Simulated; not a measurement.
# NbRu: density of states by element and shell

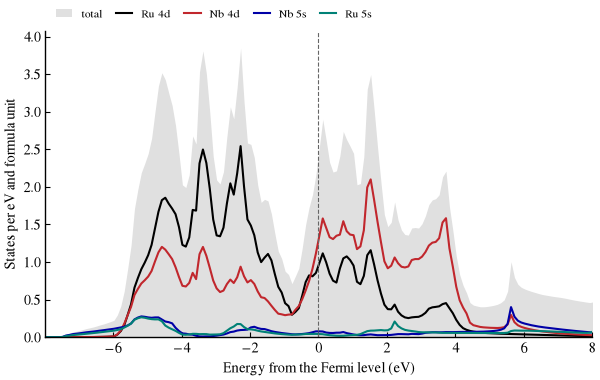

NbRu, tetragonal, space group P4/mmm (No. 123), a = 3.000 Å and c = 3.380 Å. An LDA calculation by the program (a plane-wave cutoff of 420 eV and 14 × 14 × 12 k-points); the density of states was taken on 18 × 18 × 16 k-points. Zero is the Fermi level.

At the Fermi level lie 2.4 states per eV and formula unit, a mix of Nb 4d (53 %) and Ru 4d (39 %). In the bands from −7.4 to −0.1 eV the Ru 4d states hold 7.2 electrons per atom, on average at −3.1 eV. The highest peak of filled states in the plot, at about −2.3 eV, is mostly Ru 4d (64 %) with Nb 4d (26 %).

Run time: 5.2 s on 4 threads of AMD EPYC 7B13 (Zen 3), shared host (SCF, fields at the nuclei and DOS, LDA, NbRu, 2 atoms, k-mesh 14×14×12, cutoff 420 eV, dense mesh 18×18×16).
